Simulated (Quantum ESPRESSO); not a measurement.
# Band-structure run, with input and output: NiS (part 1 of 3)

The run: band-structure run of NiS (P6₃/mmc, 4 atoms in the cell). Method and program: Kohn-Sham DFT of a periodic cell, PBE, PseudoDojo 0.4.1 SR PBE standard, spin-polarised (Quantum ESPRESSO 7.5).

The structure derives from an entry of the Crystallography Open Database.

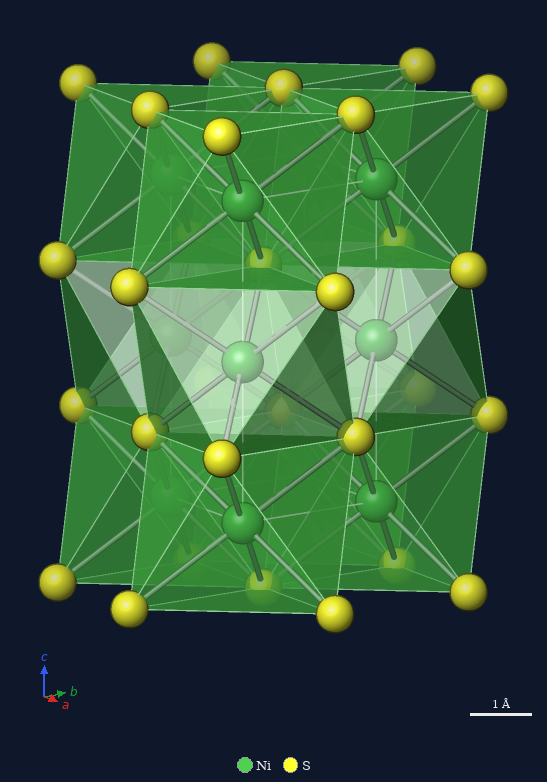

The structure as given in the input (polyhedral view of the cell of the calculation, seen slightly off an axis; polyhedra are completed across the faces of the cell).

Results in brief:

- outcome: converged
- space group (tolerance 0.01 Å): P6₃/mmc (194)
- electrons treated: 48
- free energy: −9733.3393 eV
- Fermi energy: 13.168 eV
- gap on the k-point mesh: none (metallic)
- net moment of the cell: 0.00 μB
- integrated absolute moment: 0.00 μB
- pressure: −1.74 GPa
- largest force (length of the vector): under 0.001 eV/Å
- hardware: 1 thread of Arm Neoverse V1, 24 GiB of memory available, shared host
- wall time: 11 min
- peak memory: 0.45 GiB

The input:
```
&CONTROL
  calculation = 'scf'
  prefix = 'pwscf'
  outdir = './tmp'
  pseudo_dir = './pseudo'
  tprnfor = .true.
  tstress = .true.
  disk_io = 'low'
/
&SYSTEM
  ibrav = 0
  nat = 4
  ntyp = 2
  ecutwfc = 98
  nbnd = 36
  occupations = 'smearing'
  smearing = 'fd'
  degauss = 0.00367493
  nspin = 2
  starting_magnetization(1) = 0.0556
  starting_magnetization(2) = 0
/
&ELECTRONS
  conv_thr = 8d-10
  electron_maxstep = 120
  mixing_beta = 0.3
/
ATOMIC_SPECIES
Ni    58.6934 Ni.upf
S     32.0600 S.upf
CELL_PARAMETERS bohr
   6.4723119768    0.0000000000    0.0000000000
  -3.2361559884    5.6051865932    0.0000000000
   0.0000000000    0.0000000000   10.0911375055
ATOMIC_POSITIONS bohr
Ni     0.0000000000    0.0000000000    5.0455687528
Ni     0.0000000000    0.0000000000    0.0000000000
S      3.2361559887    1.8683955309    7.5683531291
S     -0.0000000003    3.7367910623    2.5227843764
K_POINTS automatic
9 9 5 0 0 0
```

File bands.in:
```
&CONTROL
  calculation = 'bands'
  prefix = 'pwscf'
  outdir = './tmp'
  pseudo_dir = './pseudo'
  disk_io = 'low'
  verbosity = 'high'
/
&SYSTEM
  ibrav = 0
  nat = 4
  ntyp = 2
  ecutwfc = 98
  nbnd = 36
  occupations = 'smearing'
  smearing = 'fd'
  degauss = 0.00367493
  nspin = 2
  starting_magnetization(1) = 0.0556
  starting_magnetization(2) = 0
/
&ELECTRONS
  conv_thr = 1d-08
  electron_maxstep = 120
  mixing_beta = 0.3
  diago_full_acc = .true.
/
ATOMIC_SPECIES
Ni    58.6934 Ni.upf
S     32.0600 S.upf
CELL_PARAMETERS bohr
   6.4723119768    0.0000000000    0.0000000000
  -3.2361559884    5.6051865932    0.0000000000
   0.0000000000    0.0000000000   10.0911375055
ATOMIC_POSITIONS bohr
Ni     0.0000000000    0.0000000000    5.0455687528
Ni     0.0000000000    0.0000000000    0.0000000000
S      3.2361559887    1.8683955309    7.5683531291
S     -0.0000000003    3.7367910623    2.5227843764
K_POINTS crystal
60
 0.0000000000  0.0000000000  0.0000000000 1
 0.0714285714  0.0000000000  0.0000000000 1
 0.1428571429  0.0000000000  0.0000000000 1
 0.2142857143  0.0000000000  0.0000000000 1
 0.2857142857  0.0000000000  0.0000000000 1
 0.3571428571  0.0000000000  0.0000000000 1
 0.4285714286  0.0000000000  0.0000000000 1
 0.5000000000  0.0000000000  0.0000000000 1
 0.4583333333  0.0833333333  0.0000000000 1
 0.4166666667  0.1666666667  0.0000000000 1
 0.3750000000  0.2500000000  0.0000000000 1
 0.3333333333  0.3333333333  0.0000000000 1
 0.2962962963  0.2962962963  0.0000000000 1
 0.2592592593  0.2592592593  0.0000000000 1
 0.2222222222  0.2222222222  0.0000000000 1
 0.1851851852  0.1851851852  0.0000000000 1
 0.1481481481  0.1481481481  0.0000000000 1
 0.1111111111  0.1111111111  0.0000000000 1
 0.0740740741  0.0740740741  0.0000000000 1
 0.0370370370  0.0370370370  0.0000000000 1
 0.0000000000  0.0000000000  0.0000000000 1
 0.0000000000  0.0000000000  0.1250000000 1
 0.0000000000  0.0000000000  0.2500000000 1
 0.0000000000  0.0000000000  0.3750000000 1
 0.0000000000  0.0000000000  0.5000000000 1
 0.0625000000  0.0000000000  0.5000000000 1
 0.1250000000  0.0000000000  0.5000000000 1
 0.1875000000  0.0000000000  0.5000000000 1
 0.2500000000  0.0000000000  0.5000000000 1
 0.3125000000  0.0000000000  0.5000000000 1
 0.3750000000  0.0000000000  0.5000000000 1
 0.4375000000  0.0000000000  0.5000000000 1
 0.5000000000  0.0000000000  0.5000000000 1
 0.4666666667  0.0666666667  0.5000000000 1
 0.4333333333  0.1333333333  0.5000000000 1
 0.4000000000  0.2000000000  0.5000000000 1
 0.3666666667  0.2666666667  0.5000000000 1
 0.3333333333  0.3333333333  0.5000000000 1
 0.3030303030  0.3030303030  0.5000000000 1
 0.2727272727  0.2727272727  0.5000000000 1
 0.2424242424  0.2424242424  0.5000000000 1
 0.2121212121  0.2121212121  0.5000000000 1
 0.1818181818  0.1818181818  0.5000000000 1
 0.1515151515  0.1515151515  0.5000000000 1
 0.1212121212  0.1212121212  0.5000000000 1
 0.0909090909  0.0909090909  0.5000000000 1
 0.0606060606  0.0606060606  0.5000000000 1
 0.0303030303  0.0303030303  0.5000000000 1
 0.0000000000  0.0000000000  0.5000000000 1
 0.5000000000  0.0000000000  0.5000000000 1
 0.5000000000  0.0000000000  0.3750000000 1
 0.5000000000  0.0000000000  0.2500000000 1
 0.5000000000  0.0000000000  0.1250000000 1
 0.5000000000  0.0000000000  0.0000000000 1
 0.3333333333  0.3333333333  0.0000000000 1
 0.3333333333  0.3333333333  0.1000000000 1
 0.3333333333  0.3333333333  0.2000000000 1
 0.3333333333  0.3333333333  0.3000000000 1
 0.3333333333  0.3333333333  0.4000000000 1
 0.3333333333  0.3333333333  0.5000000000 1
```

Launched with:
```bash
OMP_NUM_THREADS=1 pw.x -in pw.in > pw.out
OMP_NUM_THREADS=1 pw.x -in bands.in > bands.out
```

Log:
```
This program is part of the open-source Quantum ESPRESSO suite
     for quantum simulation of materials; please cite
         "P. Giannozzi et al., J. Phys.:Condens. Matter 21 395502 (2009);
         "P. Giannozzi et al., J. Phys.:Condens. Matter 29 465901 (2017);
         "P. Giannozzi et al., J. Chem. Phys. 152 154105 (2020);
          URL
     in publications or presentations arising from this work. More details at

     Message from routine setup:
     using ibrav=0 with symmetry is DISCOURAGED, use correct ibrav instead

     G-vector sticks info
     --------------------
     sticks:   dense  smooth     PW     G-vecs:    dense   smooth      PW
     Sum        1135    1135    313                48081    48081    7343

     Using Slab Decomposition

     bravais-lattice index     =            0
     lattice parameter (alat)  =       6.4723  a.u.
     unit-cell volume          =     366.0915 (a.u.)^3
     number of atoms/cell      =            4
     number of atomic types    =            2
     number of electrons       =        48.00
     number of Kohn-Sham states=           36
     kinetic-energy cutoff     =      98.0000  Ry
     charge density cutoff     =     392.0000  Ry
     scf convergence threshold =      8.0E-10
     mixing beta               =       0.3000
     number of iterations used =            8  plain     mixing
     Exchange-correlation= PBE
                           (   1   4   3   4   0   0   0)

     celldm(1)=   6.472312  celldm(2)=   0.000000  celldm(3)=   0.000000
     celldm(4)=   0.000000  celldm(5)=   0.000000  celldm(6)=   0.000000

     crystal axes: (cart. coord. in units of alat)
               a(1) = (   1.000000   0.000000   0.000000 )
               a(2) = (  -0.500000   0.866025   0.000000 )
               a(3) = (   0.000000   0.000000   1.559124 )

     reciprocal axes: (cart. coord. in units 2 pi/alat)
               b(1) = (  1.000000  0.577350 -0.000000 )
               b(2) = (  0.000000  1.154701  0.000000 )
               b(3) = (  0.000000 -0.000000  0.641386 )

     PseudoPot. # 1 for Ni read from file:
     Ni.upf
     Pseudo is Norm-conserving + core correction, Zval = 18.0
     Generated using ONCVPSP code by D. R. Hamann
     Using radial grid of 1372 points,  6 beta functions with:
                l(1) =   0
                l(2) =   0
                l(3) =   1
                l(4) =   1
                l(5) =   2
                l(6) =   2

     PseudoPot. # 2 for S  read from file:
     S.upf
     Pseudo is Norm-conserving + core correction, Zval =  6.0
     Generated using ONCVPSP code by D. R. Hamann
     Using radial grid of 1146 points,  6 beta functions with:
                l(1) =   0
                l(2) =   0
                l(3) =   1
                l(4) =   1
                l(5) =   2
                l(6) =   2

     atomic species   valence    mass     pseudopotential
     Ni               18.00    58.69340     Ni( 1.00)
     S                 6.00    32.06000     S ( 1.00)

     Starting magnetic structure
     atomic species   magnetization
     Ni              0.056
     S               0.000

     24 Sym. Ops., with inversion, found (12 have fractional translation)

   Cartesian axes

     site n.     atom                  positions (alat units)
         1        Ni     tau(   1) = (   0.0000000   0.0000000   0.7795620  )
         2        Ni     tau(   2) = (   0.0000000   0.0000000   0.0000000  )
         3        S      tau(   3) = (   0.5000000   0.2886751   1.1693431  )
         4        S      tau(   4) = (  -0.0000000   0.5773503   0.3897810  )

     number of k points=    36  Fermi-Dirac smearing, width (Ry)=  0.0037
                       cart. coord. in units 2pi/alat
        k(    1) = (   0.0000000   0.0000000   0.0000000), wk =   0.0024691
        k(    2) = (   0.0000000   0.0000000   0.1282772), wk =   0.0049383
        k(    3) = (   0.0000000   0.0000000   0.2565543), wk =   0.0049383
        k(    4) = (   0.0000000   0.1283001   0.0000000), wk =   0.0148148
        k(    5) = (   0.0000000   0.1283001   0.1282772), wk =   0.0296296
        k(    6) = (   0.0000000   0.1283001   0.2565543), wk =   0.0296296
        k(    7) = (   0.0000000   0.2566001   0.0000000), wk =   0.0148148
        k(    8) = (   0.0000000   0.2566001   0.1282772), wk =   0.0296296
        k(    9) = (   0.0000000   0.2566001   0.2565543), wk =   0.0296296
        k(   10) = (   0.0000000   0.3849002   0.0000000), wk =   0.0148148
        k(   11) = (   0.0000000   0.3849002   0.1282772), wk =   0.0296296
        k(   12) = (   0.0000000   0.3849002   0.2565543), wk =   0.0296296
        k(   13) = (   0.0000000   0.5132002   0.0000000), wk =   0.0148148
        k(   14) = (   0.0000000   0.5132002   0.1282772), wk =   0.0296296
        k(   15) = (   0.0000000   0.5132002   0.2565543), wk =   0.0296296
        k(   16) = (   0.1111111   0.1924501   0.0000000), wk =   0.0148148
        k(   17) = (   0.1111111   0.1924501   0.1282772), wk =   0.0296296
        k(   18) = (   0.1111111   0.1924501   0.2565543), wk =   0.0296296
        k(   19) = (   0.1111111   0.3207501   0.0000000), wk =   0.0296296
        k(   20) = (   0.1111111   0.3207501   0.1282772), wk =   0.0592593
        k(   21) = (   0.1111111   0.3207501   0.2565543), wk =   0.0592593
        k(   22) = (   0.1111111   0.4490502   0.0000000), wk =   0.0296296
        k(   23) = (   0.1111111   0.4490502   0.1282772), wk =   0.0592593
        k(   24) = (   0.1111111   0.4490502   0.2565543), wk =   0.0592593
        k(   25) = (   0.1111111   0.5773503   0.0000000), wk =   0.0148148
        k(   26) = (   0.1111111   0.5773503   0.1282772), wk =   0.0296296
        k(   27) = (   0.1111111   0.5773503   0.2565543), wk =   0.0296296
        k(   28) = (   0.2222222   0.3849002   0.0000000), wk =   0.0148148
        k(   29) = (   0.2222222   0.3849002   0.1282772), wk =   0.0296296
        k(   30) = (   0.2222222   0.3849002   0.2565543), wk =   0.0296296
        k(   31) = (   0.2222222   0.5132002   0.0000000), wk =   0.0296296
        k(   32) = (   0.2222222   0.5132002   0.1282772), wk =   0.0592593
        k(   33) = (   0.2222222   0.5132002   0.2565543), wk =   0.0592593
        k(   34) = (   0.3333333   0.5773503   0.0000000), wk =   0.0049383
        k(   35) = (   0.3333333   0.5773503   0.1282772), wk =   0.0098765
        k(   36) = (   0.3333333   0.5773503   0.2565543), wk =   0.0098765

     Dense  grid:    48081 G-vectors     FFT dimensions: (  45,  45,  64)

     Generating pointlists ...
     new r_m :   0.2874 (alat units)  1.8598 (a.u.) for type    1
     new r_m :   0.2874 (alat units)  1.8598 (a.u.) for type    2

     Initial potential from superposition of free atoms

     starting charge      47.9995, renormalised to      48.0000
     Starting wfcs are   28 randomized atomic wfcs +    8 random wfcs

     Self-consistent Calculation

     iteration #  1     ecut=    98.00 Ry     beta= 0.30
     Davidson diagonalization with overlap
     ethr =  1.00E-02,  avg # of iterations =  5.2

     total energy              =    -715.19000236 Ry
     estimated scf accuracy    <       0.63605512 Ry

     total magnetization       =     0.52 Bohr mag/cell
     absolute magnetization    =     0.54 Bohr mag/cell

     iteration #  2     ecut=    98.00 Ry     beta= 0.30
     Davidson diagonalization with overlap
     ethr =  1.33E-03,  avg # of iterations =  2.1

     total energy              =    -715.32661824 Ry
     estimated scf accuracy    <       0.46309541 Ry

     total magnetization       =     1.15 Bohr mag/cell
     absolute magnetization    =     1.16 Bohr mag/cell

     iteration #  3     ecut=    98.00 Ry     beta= 0.30
     Davidson diagonalization with overlap
     ethr =  9.65E-04,  avg # of iterations =  1.0

     total energy              =    -715.38172307 Ry
     estimated scf accuracy    <       0.02644571 Ry

     total magnetization       =     0.69 Bohr mag/cell
     absolute magnetization    =     0.71 Bohr mag/cell

     iteration #  4     ecut=    98.00 Ry     beta= 0.30
     Davidson diagonalization with overlap
     ethr =  5.51E-05,  avg # of iterations =  4.6

     total energy              =    -715.38514039 Ry
     estimated scf accuracy    <       0.01072272 Ry

     total magnetization       =     0.36 Bohr mag/cell
     absolute magnetization    =     0.39 Bohr mag/cell

     iteration #  5     ecut=    98.00 Ry     beta= 0.30
     Davidson diagonalization with overlap
     ethr =  2.23E-05,  avg # of iterations =  1.8

     total energy              =    -715.38578500 Ry
     estimated scf accuracy    <       0.00194262 Ry

     total magnetization       =     0.37 Bohr mag/cell
     absolute magnetization    =     0.40 Bohr mag/cell

     iteration #  6     ecut=    98.00 Ry     beta= 0.30
     Davidson diagonalization with overlap
     ethr =  4.05E-06,  avg # of iterations =  3.9

     total energy              =    -715.38664462 Ry
     estimated scf accuracy    <       0.00298875 Ry

     total magnetization       =     0.17 Bohr mag/cell
     absolute magnetization    =     0.18 Bohr mag/cell

     iteration #  7     ecut=    98.00 Ry     beta= 0.30
     Davidson diagonalization with overlap
     ethr =  4.05E-06,  avg # of iterations =  2.0

     total energy              =    -715.38688975 Ry
     estimated scf accuracy    <       0.00035342 Ry

     total magnetization       =     0.20 Bohr mag/cell
     absolute magnetization    =     0.21 Bohr mag/cell

     iteration #  8     ecut=    98.00 Ry     beta= 0.30
     Davidson diagonalization with overlap
     ethr =  7.36E-07,  avg # of iterations =  2.0

     total energy              =    -715.38716486 Ry
     estimated scf accuracy    <       0.00005267 Ry

     total magnetization       =     0.09 Bohr mag/cell
     absolute magnetization    =     0.09 Bohr mag/cell

     iteration #  9     ecut=    98.00 Ry     beta= 0.30
     Davidson diagonalization with overlap
     ethr =  1.10E-07,  avg # of iterations =  2.3

     total energy              =    -715.38721772 Ry
     estimated scf accuracy    <       0.00012408 Ry

     total magnetization       =     0.04 Bohr mag/cell
     absolute magnetization    =     0.04 Bohr mag/cell

     iteration # 10     ecut=    98.00 Ry     beta= 0.30
     Davidson diagonalization with overlap
     ethr =  1.10E-07,  avg # of iterations =  1.7

     total energy              =    -715.38721916 Ry
     estimated scf accuracy    <       0.00000370 Ry

     total magnetization       =     0.03 Bohr mag/cell
     absolute magnetization    =     0.03 Bohr mag/cell

     iteration # 11     ecut=    98.00 Ry     beta= 0.30
     Davidson diagonalization with overlap
     ethr =  7.70E-09,  avg # of iterations =  2.6

     total energy              =    -715.38723931 Ry
     estimated scf accuracy    <       0.00000088 Ry

     total magnetization       =    -0.01 Bohr mag/cell
     absolute magnetization    =     0.01 Bohr mag/cell

     iteration # 12     ecut=    98.00 Ry     beta= 0.30
     Davidson diagonalization with overlap
     ethr =  1.84E-09,  avg # of iterations =  2.1

     total energy              =    -715.38724150 Ry
     estimated scf accuracy    <       0.00000013 Ry

     total magnetization       =     0.00 Bohr mag/cell
     absolute magnetization    =     0.00 Bohr mag/cell

     iteration # 13     ecut=    98.00 Ry     beta= 0.30
     Davidson diagonalization with overlap
     ethr =  2.70E-10,  avg # of iterations =  1.0

     total energy              =    -715.38724151 Ry
     estimated scf accuracy    <       0.00000003 Ry
```
